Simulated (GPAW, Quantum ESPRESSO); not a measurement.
## O K-edge XANES of RbHO (Cmc2_1)

Aim: the O K edge of RbHO (Cmc2_1) by two routes, a Lanczos recursion (XSpectra) and a sum over empty bands (GPAW), to see which features are robust.

Calculated with Quantum ESPRESSO 7.5; core-hole supercells, plane-wave PAW LDA (first program; GPAW 26.7.0 follows as the second).

### Step 1. The structure

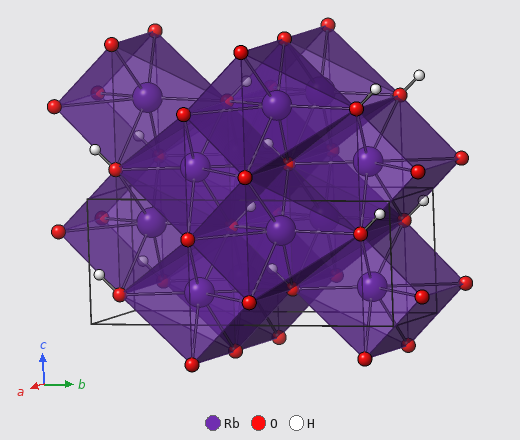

The starting structure, seen slightly off an axis (rubidium purple, oxygen red, hydrogen white). 1×1×2 cells are drawn. This picture shows the conventional cell, with its axes. Some periodic images of atoms are drawn too.

### Step 2. The field without a hole (Quantum ESPRESSO)

A plain self-consistent run shows whether there is a gap, which decides the set-up of the core-hole run.

scf.in

```
&control
   calculation='scf', prefix='x', pseudo_dir='../pp', outdir='tmp', tprnfor=.true.
/
&system
   ibrav=0, nat=6, ntyp=4, nbnd=20
   ecutwfc=50, ecutrho=360
   occupations='smearing', smearing='mv', degauss=0.015
/
&electrons
   conv_thr=6.0e-08, electron_maxstep=120
   mixing_beta=0.5
/
ATOMIC_SPECIES
Rb 1.0 Rb.lda-spn-kjpaw.UPF
O3 1.0 O.lda-n-kjpaw.UPF
O 1.0 O.lda-n-kjpaw.UPF
H 1.0 H.lda-n-kjpaw.UPF
CELL_PARAMETERS angstrom
  2.05889630 -5.39404481 0.00000000
  2.05889630 5.39404481 0.00000000
  0.00000000 0.00000000 4.20268733
ATOMIC_POSITIONS crystal
Rb   0.36178992 0.63821008 0.76105990
Rb   0.63821008 0.36178992 0.26105990
O3   0.09820910 0.90179090 0.73753985
O    0.90179090 0.09820910 0.23753985
H    0.03224835 0.96775165 0.89679226
H    0.96775165 0.03224835 0.39679226
K_POINTS automatic
7 7 6 0 0 0
```

Rb.lda-spn-kjpaw.ld1.in

```
&input
   title='Rb', zed=37., rel=1, iswitch=3, dft='PZ',
   config='[Kr] 5s1 5p0 4d-1'
/
&inputp
   file_pseudopw='Rb.lda-spn-kjpaw.UPF', author='',
   lpaw=.true.,
   pseudotype=3,
   lloc=-1,
   rcloc=1.5,
   which_augfun='PSQ',
   rmatch_augfun_nc=.true.,
   nlcc=.true.,
   new_core_ps=.true.,
   rcore=1.2,
   tm=.true.,
   lgipaw_reconstruction=.true., use_paw_as_gipaw=.true.
/
6
4S  1  0  2.00  0.00  1.30  1.50  0.0
5S  2  0  1.00  0.00  1.30  1.50  0.0
4P  2  1  6.00  0.00  1.40  1.60  0.0
5P  3  1  0.00  0.00  1.40  1.60  0.0
4D  3  2  0.00  0.05  1.20  1.80  0.0
4D  3  2  0.00  1.00  1.20  1.80  0.0
```

O.lda-n-kjpaw.ld1.in

```
&input
   title='O', zed=8., rel=1, iswitch=3, dft='PZ',
   config='[He] 2s2 2p4'
/
&inputp
   file_pseudopw='O.lda-n-kjpaw.UPF', author='',
   lpaw=.true.,
   pseudotype=3,
   lloc=-1,
   rcloc=1.1,
   which_augfun='PSQ',
   rmatch_augfun_nc=.true.,
   nlcc=.true.,
   new_core_ps=.true.,
   rcore=0.7,
   tm=.true.,
   lgipaw_reconstruction=.true., use_paw_as_gipaw=.true.
/
4
2S  1  0  2.00  0.00  1.00  1.30  0.0
2S  1  0  0.00  1.00  1.00  1.30  0.0
2P  2  1  4.00  0.00  0.90  1.35  0.0
2P  2  1  0.00  0.05  0.90  1.35  0.0
```

H.lda-n-kjpaw.ld1.in

```
&input
   title='H', zed=1., rel=1, iswitch=3, dft='PZ',
   config='1s1 2p-2'
/
&inputp
   file_pseudopw='H.lda-n-kjpaw.UPF', author='',
   lpaw=.true.,
   pseudotype=3,
   lloc=1,
   which_augfun='PSQ',
   rmatch_augfun_nc=.true.,
   tm=.true.,
   lgipaw_reconstruction=.true., use_paw_as_gipaw=.true.
/
3
1S  1  0  1.00  0.00  0.80  1.00  0.0
1S  1  0  0.00  0.05  0.80  1.00  0.0
2P  2  1 -1.00  0.05  0.75  0.75  0.0
```

Launch:

```console
$ OMP_NUM_THREADS=1 mpirun --oversubscribe --bind-to none -np 4 pw.x -nk 4 -in scf.in > scf.out
```

Log:

```text
     [... banner and references ...]
using ibrav=0 with symmetry is DISCOURAGED, use correct ibrav instead

     G-vector sticks info
     --------------------

     Using Slab Decomposition

     bravais-lattice index     =            0
     lattice parameter (alat)  =      10.9106  a.u.
     unit-cell volume          =     629.9451 (a.u.)^3
     number of atoms/cell      =            6
     number of atomic types    =            4
     number of electrons       =        32.00
     number of Kohn-Sham states=           20
     kinetic-energy cutoff     =      50.0000  Ry
     charge density cutoff     =     360.0000  Ry
     scf convergence threshold =      6.0E-08
     mixing beta               =       0.5000
     number of iterations used =            8  plain     mixing
     Exchange-correlation= SLA  PZ   NOGX NOGC
                           (   1   1   0   0   0   0   0)

     celldm(1)=  10.910575  celldm(2)=   0.000000  celldm(3)=   0.000000
     celldm(4)=   0.000000  celldm(5)=   0.000000  celldm(6)=   0.000000

     crystal axes: (cart. coord. in units of alat)
               a(1) = (   0.356604  -0.934256   0.000000 )
               a(2) = (   0.356604   0.934256   0.000000 )
               a(3) = (   0.000000   0.000000   0.727911 )

     reciprocal axes: (cart. coord. in units 2 pi/alat)
               b(1) = (  1.402117 -0.535185  0.000000 )
               b(2) = (  1.402117  0.535185 -0.000000 )
               b(3) = ( -0.000000  0.000000  1.373794 )

     PseudoPot. #1 for Rb:     Pseudo is Projector augmented-wave + core cor, Zval =  9.0

     ../pp/O.lda-n-kjpaw.UPF
     Pseudo is Projector augmented-wave + core cor, Zval =  6.0
     Shape of augmentation charge: PSQ
     Using radial grid of 1095 points,  4 beta functions with:
                l(1) =   0
                l(2) =   0
                l(3) =   1
                l(4) =   1
     Q(r) pseudized with 0 coefficients

     ../pp/O.lda-n-kjpaw.UPF
     Pseudo is Projector augmented-wave + core cor, Zval =  6.0
     Shape of augmentation charge: PSQ
     Using radial grid of 1095 points,  4 beta functions with:
                l(1) =   0
                l(2) =   0
                l(3) =   1
                l(4) =   1
     Q(r) pseudized with 0 coefficients

     ../pp/H.lda-n-kjpaw.UPF
     Pseudo is Projector augmented-wave, Zval =  1.0
     Shape of augmentation charge: PSQ
     Using radial grid of  929 points,  2 beta functions with:
                l(1) =   0
                l(2) =   0
     Q(r) pseudized with 0 coefficients

     atomic species   valence    mass     pseudopotential
     Rb                9.00     1.00000     Rb( 1.00)
     O3                6.00     1.00000     O ( 1.00)
     O                 6.00     1.00000     O ( 1.00)
     H                 1.00     1.00000     H ( 1.00)

      2 Sym. Ops. (no inversion) found

   Cartesian axes

     site n.     atom                  positions (alat units)
         1        Rb     tau(   1) = (   0.3566036   0.2582471   0.5539839  )
         2        Rb     tau(   2) = (   0.3566036  -0.2582471   0.1900284  )
         3        O3     tau(   3) = (   0.3566036   0.7507509   0.5368634  )
         4        O      tau(   4) = (   0.3566036  -0.7507509   0.1729079  )
         5        H      tau(   5) = (   0.3566036   0.8739994   0.6527850  )
         6        H      tau(   6) = (   0.3566036  -0.8739994   0.2888295  )

     number of k points=    88  Marzari-Vanderbilt smearing, width (Ry)=  0.0150
                       cart. coord. in units 2pi/alat
        k(    1) = (   0.0000000   0.0000000   0.0000000), wk =   0.0068027
        k(    2) = (   0.0000000   0.0000000   0.2289657), wk =   0.0136054
        k(    3) = (   0.0000000   0.0000000   0.4579314), wk =   0.0136054
        k(    4) = (   0.0000000   0.0000000  -0.6868971), wk =   0.0068027
[...]
k = 0.8012 0.0000-0.6869 (  3766 PWs)   bands (ev):

[...]
k = 1.0015 0.0765-0.6869 (  3770 PWs)   bands (ev):

[...]
k =-0.2003-0.3823-0.6869 (  3758 PWs)   bands (ev):

[...]
k = 0.0000-0.3058 0.0000 (  3751 PWs)   bands (ev):

[...]
k = 0.0000-0.3058 0.2290 (  3777 PWs)   bands (ev):

[...]
k = 0.0000-0.3058 0.4579 (  3755 PWs)   bands (ev):

[...]
k = 0.0000-0.3058-0.6869 (  3764 PWs)   bands (ev):

[...]
k = 1.2018 0.0000 0.0000 (  3772 PWs)   bands (ev):

[...]
k = 1.2018 0.0000 0.2290 (  3762 PWs)   bands (ev):

[...]
k = 1.2018 0.0000 0.4579 (  3756 PWs)   bands (ev):

[...]
k = 1.2018 0.0000-0.6869 (  3774 PWs)   bands (ev):

[...]
k =-0.0000-0.4587 0.0000 (  3747 PWs)   bands (ev):

[...]
k =-0.0000-0.4587 0.2290 (  3758 PWs)   bands (ev):

[...]
k =-0.0000-0.4587 0.4579 (  3768 PWs)   bands (ev):

[...]
k =-0.0000-0.4587-0.6869 (  3746 PWs)   bands (ev):

[...]
k =-0.2003 0.0765-0.2290 (  3766 PWs)   bands (ev):

[...]
k =-0.2003 0.0765-0.4579 (  3768 PWs)   bands (ev):

[...]
k =-0.4006 0.1529-0.2290 (  3745 PWs)   bands (ev):

[...]
k =-0.4006 0.1529-0.4579 (  3764 PWs)   bands (ev):

[...]
k =-0.6009 0.2294-0.2290 (  3749 PWs)   bands (ev):

[...]
k =-0.8012 0.1529-0.4579 (  3765 PWs)   bands (ev):

[...]
k = 0.4006-0.3058-0.2290 (  3759 PWs)   bands (ev):

[...]
k = 0.4006-0.3058-0.4579 (  3769 PWs)   bands (ev):

[...]
k = 0.2003-0.2294-0.2290 (  3762 PWs)   bands (ev):

[...]
k = 0.2003-0.2294-0.4579 (  3754 PWs)   bands (ev):

[...]
k =-1.0015 0.0765-0.2290 (  3767 PWs)   bands (ev):

[...]
k =-1.0015 0.0765-0.4579 (  3759 PWs)   bands (ev):

[...]
k = 0.2003-0.3823-0.4579 (  3763 PWs)   bands (ev):

[...]
k =-0.0000-0.3058-0.2290 (  3777 PWs)   bands (ev):

[...]
k =-0.0000-0.3058-0.4579 (  3755 PWs)   bands (ev):

[...]
9.1720   9.6179  10.4400  10.8888

          k = 0.0000-0.4587-0.2290 (  3758 PWs)   bands (ev):

[...]
-5.1023  -5.0902  -0.5037  -0.1526   3.0682   3.2200   3.2696   3.5137
     8.9892   9.1065   9.8728  10.8546

          k = 0.0000-0.4587-0.4579 (  3768 PWs)   bands (ev):

   -21.2640 -21.2403 -12.9668 -12.6080  -5.7669  -5.6886  -5.3499  -5.1371
    -5.1370  -5.0063  -0.6080  -0.3152   3.0514   3.0984   3.1697   3.2912
     9.4644   9.7216  10.3549  11.1109

     the Fermi energy is     4.5655 ev

!    total energy              =    -549.45467334 Ry
     total all-electron energy =    -12212.563417 Ry
     estimated scf accuracy    <       0.00000002 Ry
     smearing contrib. (-TS)   =       0.00000000 Ry
     internal energy E=F+TS    =    -549.45467334 Ry

     The total energy is F=E-TS. E is the sum of the following terms:
     one-electron contribution =     -42.64993528 Ry
     hartree contribution      =      37.58793021 Ry
     xc contribution           =     -54.82036496 Ry
     ewald contribution        =    -122.23252314 Ry
     one-center paw contrib.   =    -367.33978017 Ry

     convergence has been achieved in  13 iterations

     Forces acting on atoms (cartesian axes, Ry/au):

     atom    1 type  1   force =    -0.00000000    0.00041823    0.00123106
     atom    2 type  1   force =     0.00000000   -0.00042103    0.00123080
     atom    3 type  2   force =     0.00000000   -0.01914780   -0.02268230
     atom    4 type  3   force =    -0.00000000    0.01915165   -0.02268632
     atom    5 type  4   force =    -0.00000000    0.02157122    0.02145410
     atom    6 type  4   force =    -0.00000000   -0.02157228    0.02145265

     Total force =     0.060143     Total SCF correction =     0.000213

     XML data file, charge density, pseudopotentials, collected wavefunctions

=------------------------------------------------------------------------------=
   JOB DONE.
=------------------------------------------------------------------------------=
```

Elapsed: 44 s, on 4 MPI ranks of Arm Neoverse V2, shared host; peak memory 0.18 GiB.

Absorbing atoms carry a label of their own (element plus a letter or digit), as the spectrum program needs them as separate species.

The mesh shows a gap of 3.41 eV, so the hole is first treated in a charged cell, without the excited electron.

### Step 3. Spectrum without a core hole, O atom 3 (Quantum ESPRESSO)

This cheap baseline ignores the attraction of the hole: it shows the absorber's empty states as they are in the ground state.

The absorber has 1 H at 0.98 Å, 3 Rb at 2.85 to 2.90 Å, 2 Rb at 3.04 Å and 2 Rb at 3.28 Å (8-fold, site symmetry m).

xspectra.in

```
&input_xspectra
   calculation='xanes_dipole', edge='K'
   prefix='x', outdir='tmp', xiabs=2, xe0=5.3471
   xonly_plot=.false., x_save_file='xanes.sav'
   xniter=3000, xcheck_conv=20, xerror=0.005
   xcoordcrys=.false., xepsilon(1)=1, xepsilon(2)=0, xepsilon(3)=0
/
&plot
   xnepoint=413, xemin=-10, xemax=45, terminator=.true., cut_occ_states=.true.
   xgamma=0.4
/
&pseudos
   filecore='../O.wfc'
/
&cut_occ
   cut_desmooth=0.1, cut_stepl=0.05, cut_stepu=0.05, cut_ierror=1e-5
/
6 6 5 0 0 0
```

Launch:

```console
$ OMP_NUM_THREADS=1 mpirun --oversubscribe --bind-to none -np 4 xspectra.x -nk 4 -in xspectra.in > xspectra.out
```

Log:

```text
     [... banner and references ...]
Reading input_file

     calculation: xanes_dipole

     xepsilon  [cartesian coordinates]:   1.000000   0.000000   0.000000

     xonly_plot: FALSE
        => complete calculation: Lanczos + spectrum plot

     filecore (core-wavefunction file): ../O.wfc

     main plot parameters:
        cut_occ_states: TRUE
        gamma_mode:  constant
        -> using xgamma [eV]:  0.40
        xemin [eV]: -10.00
        xemax [eV]:  45.00
        xnepoint:  413
        xe0 [eV]:   5.347100 (energy zero read in input file)

[...]
Results of STEP 1 successfully written in x_save_file
     x_save_file name:
     ->  xanes.sav
     x_save_file version:  2

     ... End STEP 1 ...

     ... Begin STEP 2 ...

     The spectrum is calculated using the following parameters:
        xe0 [eV]:    5.3471
        the occupied states are elimintate from the spectrum
        xemin [eV]: -10.00
        xemax [eV]:  45.00
        xnepoint:  413
        constant broadening parameter [eV]:    0.400
        Core level energy [eV]:  -543.1
         (from electron binding energy of neutral atoms in X-ray data booklet)

     Cross-section successfully written in xanes.dat

     ... End STEP 2 ...

                                END JOB XSpectra
```

Elapsed: 2.3 min, on 4 MPI ranks; peak memory 0.13 GiB; 9.1 min of CPU time.

The O K spectrum, O atom 3, no core hole (energy from the lowest empty level; intensity scaled to a mean of 1 over the first 20 eV; the points at xe0, where the cut of filled states can leave a spike, are interpolated; polarised curves are means over the symmetry-equivalent atoms):

| E (eV) | isotropic | ε ∥ x | ε ∥ y | ε ∥ z |
| --- | --- | --- | --- | --- |
| -2.0 | 0.04 | 0.04 | 0.04 | 0.04 |
| -0.5 | 0.07 | 0.07 | 0.07 | 0.07 |
| 1.0 | 0.24 | 0.23 | 0.24 | 0.25 |
| 2.5 | 1.04 | 1.09 | 1.04 | 0.99 |
| 4.0 | 1.38 | 1.44 | 1.44 | 1.27 |
| 5.5 | 1.77 | 2.04 | 1.65 | 1.63 |
| 7.0 | 1.59 | 1.15 | 1.55 | 2.06 |
| 8.5 | 1.57 | 1.39 | 1.43 | 1.90 |
| 10.0 | 1.17 | 0.52 | 1.63 | 1.38 |
| 11.5 | 0.83 | 0.64 | 1.12 | 0.72 |
| 13.0 | 0.83 | 0.53 | 1.27 | 0.69 |
| 14.5 | 0.70 | 0.63 | 0.57 | 0.89 |
| 16.0 | 0.88 | 1.21 | 0.67 | 0.77 |
| 17.5 | 0.72 | 0.98 | 0.60 | 0.58 |
| 19.0 | 0.72 | 0.95 | 0.67 | 0.52 |
| 20.5 | 0.80 | 0.75 | 0.89 | 0.74 |
| 22.0 | 0.83 | 0.72 | 0.89 | 0.89 |
| 23.5 | 0.81 | 0.66 | 0.86 | 0.92 |
| 25.0 | 0.80 | 0.60 | 0.76 | 1.03 |
| 26.5 | 0.82 | 0.66 | 0.87 | 0.93 |
| 28.0 | 0.88 | 0.78 | 0.91 | 0.94 |
| 29.5 | 0.77 | 0.75 | 0.81 | 0.74 |
| 31.0 | 0.72 | 0.64 | 0.81 | 0.71 |

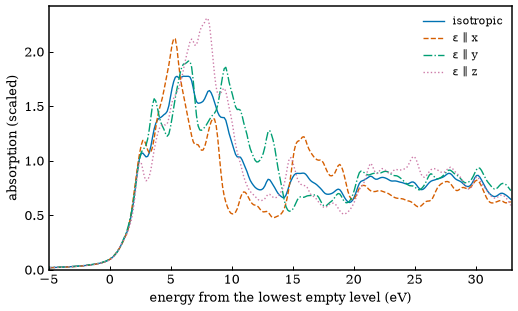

The O K edge, O atom 3, no core hole: main maxima at 2.7, 6.1 and 8.2 eV.

Main maxima below 24 eV (height): 2.7 eV (1.07), 6.1 eV (1.78), 8.2 eV (1.64), 13.0 eV (0.83), 15.9 eV (0.89) and 21.4 eV (0.86). A K edge sees empty p states on the absorber.

### Step 4. Another broadening

The final state's lifetime shortens with energy, so measured features broaden above the edge; the saved Lanczos coefficients are redrawn with a width that grows.

xspectra_plot.in

```
&input_xspectra
   calculation='xanes_dipole', edge='K'
   prefix='x', outdir='tmp', xiabs=2, xe0=5.3471
   xonly_plot=.true., x_save_file='xanes.sav'
   xniter=3000, xcheck_conv=20, xerror=0.005
   xcoordcrys=.false., xepsilon(1)=1, xepsilon(2)=0, xepsilon(3)=0
/
&plot
   xnepoint=413, xemin=-10, xemax=45, terminator=.true., cut_occ_states=.true.
   gamma_mode='variable', gamma_energy(1)=4, gamma_energy(2)=25, gamma_value(1)=0.3, gamma_value(2)=2.5
/
&pseudos
   filecore='../O.wfc'
/
&cut_occ
   cut_desmooth=0.1, cut_stepl=0.05, cut_stepu=0.05, cut_ierror=1e-5
/
6 6 5 0 0 0
```

Launch:

```console
$ OMP_NUM_THREADS=1 xspectra.x -in xspectra_plot.in > xspectra_plot.out
```

Log:

```text
     [... banner and references ...]
Reading input_file
     -------------------------------------------------------------------------

     calculation: xanes_dipole

     xonly_plot: TRUE
        => only the spectrum plot

     main plot parameters:
        cut_occ_states: TRUE
        gamma_mode:  variable
        -> first, constant up to point ( 4.00, 0.30) [eV]
        -> then, linear up to point (25.00, 2.50) [eV]
        -> finally, constant up to xemax
        xemin [eV]: -10.00
        xemax [eV]:  45.00
        xnepoint:  413
[...]
xemin [eV]: -10.00
        xemax [eV]:  45.00
        xnepoint:  413
        energy-dependent broadening parameter:
         -> first, constant up to point ( 4.00, 0.30) [eV]
         -> then, linear up to point (25.00, 2.50) [eV]
         -> finally, constant up to xemax
        Core level energy [eV]:  -543.1
         (from electron binding energy of neutral atoms in X-ray data booklet)

     Cross-section successfully written in xanes.dat

     -------------------------------------------------------------------------
                                END JOB XSpectra
     -------------------------------------------------------------------------
[key lines of the parts left out:]
Fermi level [eV]:   3.6441
```

It took 6.9 s on 1 MPI rank; peak memory 0.05 GiB.

With a Lorentzian half width 0.3 eV up to 4 eV, rising linearly to 2.5 eV at 25 eV (counted from xe0, 1.7 eV below the zero used here), the maxima are 2.6 eV (1.14) and 5.9 eV (1.69).

### Step 5. Reference energy of the supercell (Quantum ESPRESSO)

The photon energy needs a difference of total energies, so the cell and mesh of the coming hole run are first run without a hole.

scf.in

```
&control
   calculation='scf', prefix='x', pseudo_dir='../pp', outdir='tmp', tprnfor=.true.
/
&system
   ibrav=0, nat=12, ntyp=3, nbnd=36
   ecutwfc=50, ecutrho=360
   occupations='fixed'
/
&electrons
   conv_thr=1.2e-07, electron_maxstep=120
   mixing_beta=0.5
/
ATOMIC_SPECIES
Rb 1.0 Rb.lda-spn-kjpaw.UPF
O 1.0 O.lda-n-kjpaw.UPF
H 1.0 H.lda-n-kjpaw.UPF
CELL_PARAMETERS angstrom
  2.05889630 -5.39404481 0.00000000
  4.11779260 0.00000000 4.20268733
  -4.11779260 0.00000000 4.20268733
ATOMIC_POSITIONS crystal
Rb   0.72357984 0.69963499 0.06142491
Rb   0.72357984 0.19963499 0.56142491
Rb   0.27642016 0.31142491 0.94963499
Rb   0.27642016 0.81142491 0.44963499
O    0.19641820 0.81966538 0.91787447
O    0.19641820 0.31966538 0.41787448
O    0.80358180 0.16787447 0.06966538
O    0.80358180 0.66787447 0.56966538
H    0.06449670 0.93227196 0.96452030
H    0.06449670 0.43227196 0.46452031
H    0.93550330 0.21452030 0.18227196
H    0.93550330 0.71452030 0.68227196
K_POINTS automatic
4 3 3 0 0 0
```

Launch:

```console
$ OMP_NUM_THREADS=1 mpirun --oversubscribe --bind-to none -np 4 pw.x -nk 4 -in scf.in > scf.out
```

Log:

```text
     [... banner and references ...]
[banner, memory and clock lines left out]
Found identity + (  0.0000  0.5000 -0.5000) symmetry
     This is a supercell, fractional translations are disabled

     G-vector sticks info

     bravais-lattice index     =            0
     lattice parameter (alat)  =      10.9106  a.u.
     unit-cell volume          =    1259.8902 (a.u.)^3
     number of atoms/cell      =           12
     number of atomic types    =            3
[...]
Forces acting on atoms (cartesian axes, Ry/au):

     atom    1 type  1   force =    -0.00000040    0.00046968    0.00127141
     atom    2 type  1   force =     0.00000148    0.00047095    0.00127112
     atom    3 type  1   force =    -0.00000025   -0.00046974    0.00127001
[...]
atom   11 type  3   force =     0.00000039   -0.02153270    0.02144750
     atom   12 type  3   force =     0.00000111   -0.02152880    0.02144509

     Total force =     0.085076     Total SCF correction =     0.000141

     XML data file, charge density, pseudopotentials, collected wavefunctions
[key lines of the parts left out:]
!    total energy              =   -1098.90926360 Ry
convergence has been achieved in  18 iterations
```

The job ended after 55 s (4 MPI ranks; peak memory 0.27 GiB; 3.7 min of CPU time).

Reference energy: -332320.779 eV with the cores included.

[end of part 1 of 6]

[Banner, clock and machine lines of the logs are left out without a mark of their own.]

[Logs are printed without paths, hosts, clocks, repeated set-up lines and the standing remarks that a program may print on its own settings, such as how far it seeks lower states.]

[Hosts, paths, dates, database ids (printed as entryN), source tags and the programs' standing remarks are cut or masked in the printed files.]

[Lists of maxima count a maximum above −3 eV only where it reaches 4 % of the highest in the window and stands out from its surroundings by 2 % of it (1.5 % where it reaches 55 %); shoulders and weaker maxima are passed over, and of the rest the first, up to two pre-edge ones and the few strongest are named.]
